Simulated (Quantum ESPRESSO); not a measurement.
# Run report: Pb, fields calculation (part 1 of 2)

- system: Pb (1 atom in the cell)
- method: Kohn-Sham DFT of a periodic cell, PBE, SSSP 1.3 efficiency PBE, no spin polarisation (Quantum ESPRESSO 7.5)

The structure derives from an entry of the Crystallography Open Database.

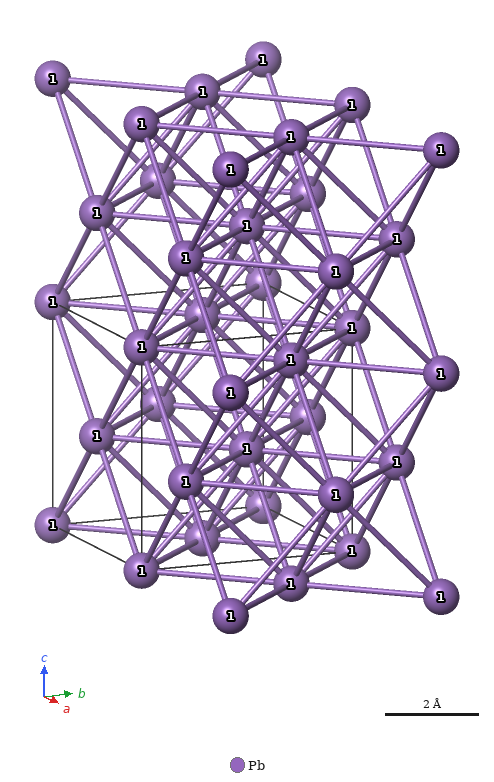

Figure 1. The structure (ball-and-stick view of the cell 4 times as large as that of the calculation, set on its symmetry axes, repeated 2 × 1 × 2, seen slightly off an axis; atoms are numbered from 1 in the order of the input).

### The input
```
&CONTROL
  calculation = 'scf'
  prefix = 'pwscf'
  outdir = './tmp'
  pseudo_dir = './pseudo'
  tprnfor = .true.
  tstress = .true.
  disk_io = 'low'
/
&SYSTEM
  ibrav = 0
  A = 3.50020685
  nat = 1
  ntyp = 1
  ecutwfc = 55
  ecutrho = 440
  nbnd = 13
  occupations = 'smearing'
  smearing = 'mp'
  degauss = 0.00367493
/
&ELECTRONS
  conv_thr = 2d-10
  electron_maxstep = 120
  mixing_beta = 0.5
/
ATOMIC_SPECIES
Pb   207.2000 Pb.pbe-dn-kjpaw_psl.0.2.2.UPF
CELL_PARAMETERS alat
   0.0000000000    0.7071067814    0.7071067814
   0.7071067814    0.0000000000    0.7071067814
   0.7071067814    0.7071067814    0.0000000000
ATOMIC_POSITIONS alat
Pb     0.0000000000    0.0000000000    0.0000000000
K_POINTS automatic
9 9 9 0 0 0
```

### File pp_density.in
```
&INPUTPP
  prefix = 'pwscf'
  outdir = './tmp'
  filplot = 'density.dat'
  plot_num = 0
/
&PLOT
  nfile = 1
  filepp(1) = 'density.dat'
  iflag = 3
  output_format = 6
  fileout = 'density.cube'
/
```

### File pp_potential.in
```
&INPUTPP
  prefix = 'pwscf'
  outdir = './tmp'
  filplot = 'potential.dat'
  plot_num = 11
/
&PLOT
  nfile = 1
  filepp(1) = 'potential.dat'
  iflag = 3
  output_format = 6
  fileout = 'potential.cube'
/
```

### File pp_potential_ks.in
```
&INPUTPP
  prefix = 'pwscf'
  outdir = './tmp'
  filplot = 'potential_ks.dat'
  plot_num = 1
/
&PLOT
  nfile = 1
  filepp(1) = 'potential_ks.dat'
  iflag = 3
  output_format = 6
  fileout = 'potential_ks.cube'
/
```

Run on 1 thread of AMD EPYC (Zen 3), 24 GiB of memory available, shared host.

Run as:
```bash
OMP_NUM_THREADS=1 pw.x -in pw.in > pw.out
OMP_NUM_THREADS=1 pp.x -in pp_density.in > pp_density.out
OMP_NUM_THREADS=1 pp.x -in pp_potential.in > pp_potential.out
OMP_NUM_THREADS=1 pp.x -in pp_potential_ks.in > pp_potential_ks.out
```

### What the program printed
```
This program is part of the open-source Quantum ESPRESSO suite
     for quantum simulation of materials; please cite
         "P. Giannozzi et al., J. Phys.:Condens. Matter 21 395502 (2009);
         "P. Giannozzi et al., J. Phys.:Condens. Matter 29 465901 (2017);
         "P. Giannozzi et al., J. Chem. Phys. 152 154105 (2020);
          URL
     in publications or presentations arising from this work. More details at

     file Pb.pbe-dn-kjpaw_psl.0.2.2.UPF: wavefunction(s)  6S renormalized
     Message from routine setup:
     using ibrav=0 with symmetry is DISCOURAGED, use correct ibrav instead

     G-vector sticks info
     --------------------
     sticks:   dense  smooth     PW     G-vecs:    dense   smooth      PW
     Sum        1333     661    199                31879    11191    1917

     Using Slab Decomposition

     bravais-lattice index     =            0
     lattice parameter (alat)  =       6.6144  a.u.
     unit-cell volume          =     204.6269 (a.u.)^3
     number of atoms/cell      =            1
     number of atomic types    =            1
     number of electrons       =        14.00
     number of Kohn-Sham states=           13
     kinetic-energy cutoff     =      55.0000  Ry
     charge density cutoff     =     440.0000  Ry
     scf convergence threshold =      2.0E-10
     mixing beta               =       0.5000
     number of iterations used =            8  plain     mixing
     Exchange-correlation= SLA  PW   PBX  PBC
                           (   1   4   3   4   0   0   0)

     celldm(1)=   6.614432  celldm(2)=   0.000000  celldm(3)=   0.000000
     celldm(4)=   0.000000  celldm(5)=   0.000000  celldm(6)=   0.000000

     crystal axes: (cart. coord. in units of alat)
               a(1) = (   0.000000   0.707107   0.707107 )
               a(2) = (   0.707107   0.000000   0.707107 )
               a(3) = (   0.707107   0.707107   0.000000 )

     reciprocal axes: (cart. coord. in units 2 pi/alat)
               b(1) = ( -0.707107  0.707107  0.707107 )
               b(2) = (  0.707107 -0.707107  0.707107 )
               b(3) = (  0.707107  0.707107 -0.707107 )

     PseudoPot. # 1 for Pb read from file:
     Pb.pbe-dn-kjpaw_psl.0.2.2.UPF
     Pseudo is Projector augmented-wave + core cor, Zval = 14.0
     Generated using "atomic" code by A. Dal Corso  v.5.0.99 svn rev. 10869
     Shape of augmentation charge: PSQ
     Using radial grid of 1281 points,  6 beta functions with:
                l(1) =   0
                l(2) =   0
                l(3) =   1
                l(4) =   1
                l(5) =   2
                l(6) =   2
     Q(r) pseudized with 0 coefficients

     atomic species   valence    mass     pseudopotential
     Pb               14.00   207.20000     Pb( 1.00)

     48 Sym. Ops., with inversion, found

   Cartesian axes

     site n.     atom                  positions (alat units)
         1        Pb     tau(   1) = (   0.0000000   0.0000000   0.0000000  )

     number of k points=    35  Methfessel-Paxton smearing, width (Ry)=  0.0037
                       cart. coord. in units 2pi/alat
        k(    1) = (   0.0000000   0.0000000   0.0000000), wk =   0.0027435
        k(    2) = (   0.0785674   0.0785674  -0.0785674), wk =   0.0219479
        k(    3) = (   0.1571348   0.1571348  -0.1571348), wk =   0.0219479
        k(    4) = (   0.2357023   0.2357023  -0.2357023), wk =   0.0219479
        k(    5) = (   0.3142697   0.3142697  -0.3142697), wk =   0.0219479
        k(    6) = (   0.1571348  -0.0000000   0.0000000), wk =   0.0164609
        k(    7) = (   0.2357023   0.0785674  -0.0785674), wk =   0.0658436
        k(    8) = (   0.3142697   0.1571348  -0.1571348), wk =   0.0658436
        k(    9) = (   0.3928371   0.2357023  -0.2357023), wk =   0.0658436
        k(   10) = (  -0.2357023  -0.3928371   0.3928371), wk =   0.0658436
        k(   11) = (  -0.1571348  -0.3142697   0.3142697), wk =   0.0658436
        k(   12) = (  -0.0785674  -0.2357023   0.2357023), wk =   0.0658436
        k(   13) = (  -0.0000000  -0.1571348   0.1571348), wk =   0.0329218
        k(   14) = (   0.3142697  -0.0000000   0.0000000), wk =   0.0164609
        k(   15) = (   0.3928371   0.0785674  -0.0785674), wk =   0.0658436
        k(   16) = (   0.4714045   0.1571348  -0.1571348), wk =   0.0658436
        k(   17) = (  -0.1571348  -0.4714045   0.4714045), wk =   0.0658436
        k(   18) = (  -0.0785674  -0.3928371   0.3928371), wk =   0.0658436
        k(   19) = (   0.0000000  -0.3142697   0.3142697), wk =   0.0329218
        k(   20) = (   0.4714045  -0.0000000   0.0000000), wk =   0.0164609
        k(   21) = (   0.5499719   0.0785674  -0.0785674), wk =   0.0658436
        k(   22) = (  -0.0785674  -0.5499719   0.5499719), wk =   0.0658436
        k(   23) = (  -0.0000000  -0.4714045   0.4714045), wk =   0.0329218
        k(   24) = (   0.6285394  -0.0000000   0.0000000), wk =   0.0164609
        k(   25) = (   0.0000000  -0.6285394   0.6285394), wk =   0.0329218
        k(   26) = (   0.3142697   0.1571348   0.0000000), wk =   0.0658436
        k(   27) = (   0.3928371   0.2357023  -0.0785674), wk =   0.1316872
        k(   28) = (  -0.2357023  -0.3928371   0.5499719), wk =   0.1316872
        k(   29) = (   0.4714045   0.1571348   0.0000000), wk =   0.0658436
        k(   30) = (  -0.1571348  -0.4714045   0.6285394), wk =   0.1316872
        k(   31) = (  -0.0785674  -0.3928371   0.5499719), wk =   0.1316872
        k(   32) = (   0.0000000  -0.3142697   0.4714045), wk =   0.0658436
        k(   33) = (  -0.0785674  -0.5499719   0.7071068), wk =   0.0658436
        k(   34) = (  -0.0000000  -0.4714045   0.6285394), wk =   0.0658436
        k(   35) = (  -0.0785674  -0.3928371   0.7071068), wk =   0.0658436

     Dense  grid:    31879 G-vectors     FFT dimensions: (  45,  45,  45)

     Smooth grid:    11191 G-vectors     FFT dimensions: (  32,  32,  32)

     Initial potential from superposition of free atoms

     starting charge      13.9976, renormalised to      14.0000
     Starting wfcs are    9 randomized atomic wfcs +    4 random wfcs

     Self-consistent Calculation

     iteration #  1     ecut=    55.00 Ry     beta= 0.50
     Davidson diagonalization with overlap
     ethr =  1.00E-02,  avg # of iterations =  5.9

     Threshold (ethr) on eigenvalues was too large:
     Diagonalizing with lowered threshold

     Davidson diagonalization with overlap
     c_bands:  1 eigenvalues not converged
     ethr =  2.13E-05,  avg # of iterations = 11.6

     total energy              =    -870.55532269 Ry
     estimated scf accuracy    <       0.00427613 Ry

     iteration #  2     ecut=    55.00 Ry     beta= 0.50
     Davidson diagonalization with overlap
     ethr =  3.05E-05,  avg # of iterations =  2.0

     total energy              =    -870.55602138 Ry
     estimated scf accuracy    <       0.00012174 Ry

     iteration #  3     ecut=    55.00 Ry     beta= 0.50
     Davidson diagonalization with overlap
     c_bands:  1 eigenvalues not converged
     ethr =  8.70E-07,  avg # of iterations =  7.6

     total energy              =    -870.55651179 Ry
     estimated scf accuracy    <       0.00079761 Ry

     iteration #  4     ecut=    55.00 Ry     beta= 0.50
     Davidson diagonalization with overlap
     ethr =  8.70E-07,  avg # of iterations =  1.5

     total energy              =    -870.55640803 Ry
     estimated scf accuracy    <       0.00123653 Ry

     iteration #  5     ecut=    55.00 Ry     beta= 0.50
     Davidson diagonalization with overlap
     ethr =  8.70E-07,  avg # of iterations =  3.9

     total energy              =    -870.55647709 Ry
     estimated scf accuracy    <       0.00001028 Ry

     iteration #  6     ecut=    55.00 Ry     beta= 0.50
     Davidson diagonalization with overlap
     ethr =  7.34E-08,  avg # of iterations =  4.1

     total energy              =    -870.55647479 Ry
     estimated scf accuracy    <       0.00002877 Ry

     iteration #  7     ecut=    55.00 Ry     beta= 0.50
     Davidson diagonalization with overlap
     ethr =  7.34E-08,  avg # of iterations =  2.0

     total energy              =    -870.55647556 Ry
     estimated scf accuracy    <       0.00000142 Ry

     iteration #  8     ecut=    55.00 Ry     beta= 0.50
     Davidson diagonalization with overlap
     ethr =  1.01E-08,  avg # of iterations =  4.0

     total energy              =    -870.55647628 Ry
     estimated scf accuracy    <       0.00000072 Ry

     iteration #  9     ecut=    55.00 Ry     beta= 0.50
     Davidson diagonalization with overlap
     ethr =  5.17E-09,  avg # of iterations =  1.5

     total energy              =    -870.55647631 Ry
     estimated scf accuracy    <       0.00000004 Ry

     iteration # 10     ecut=    55.00 Ry     beta= 0.50
     Davidson diagonalization with overlap
     ethr =  3.08E-10,  avg # of iterations =  3.8

     total energy              =    -870.55647633 Ry
     estimated scf accuracy    <          1.1E-09 Ry

     iteration # 11     ecut=    55.00 Ry     beta= 0.50
     Davidson diagonalization with overlap
     ethr =  7.52E-12,  avg # of iterations =  5.1

     total energy              =    -870.55647633 Ry
     estimated scf accuracy    <       0.00000001 Ry

     iteration # 12     ecut=    55.00 Ry     beta= 0.50
     Davidson diagonalization with overlap
     ethr =  7.52E-12,  avg # of iterations =  3.7

     total energy              =    -870.55647633 Ry
     estimated scf accuracy    <          1.3E-09 Ry

     iteration # 13     ecut=    55.00 Ry     beta= 0.50
     Davidson diagonalization with overlap
     ethr =  7.52E-12,  avg # of iterations =  3.7

     End of self-consistent calculation

          k = 0.0000 0.0000 0.0000 (  1411 PWs)   bands (ev):

    -5.8184  -5.8184  -5.8184  -5.6787  -5.6787  -0.4950  18.6846  18.6846
    18.6846  21.3816  22.5882  23.7541  23.7541

          k = 0.0786 0.0786-0.0786 (  1417 PWs)   bands (ev):

    -5.8190  -5.8020  -5.8020  -5.6788  -5.6788  -0.2575  16.3158  18.3963
    18.3963  20.8722  23.6277  24.2740  24.2740

          k = 0.1571 0.1571-0.1571 (  1396 PWs)   bands (ev):

    -5.8240  -5.7826  -5.7826  -5.6561  -5.6561   0.4533  12.8470  17.7962
    17.7962  20.4432  23.3747  23.9897  23.9897

          k = 0.2357 0.2357-0.2357 (  1411 PWs)   bands (ev):

    -5.8354  -5.7921  -5.7921  -5.5973  -5.5973   1.5940   9.7286  17.2353
    17.2353  20.3199  22.0177  23.0307  23.0307

          k = 0.3143 0.3143-0.3143 (  1407 PWs)   bands (ev):

    -5.8455  -5.8055  -5.8055  -5.5511  -5.5511   2.8579   7.4523  16.9083
    16.9083  20.5208  21.0755  22.5356  22.5356

          k = 0.1571-0.0000 0.0000 (  1419 PWs)   bands (ev):
```

The Quantum ESPRESSO run behind this took 22 s of wall time on one thread of AMD EPYC 7B13 (Zen 3). The machine was shared, so the time is rough.
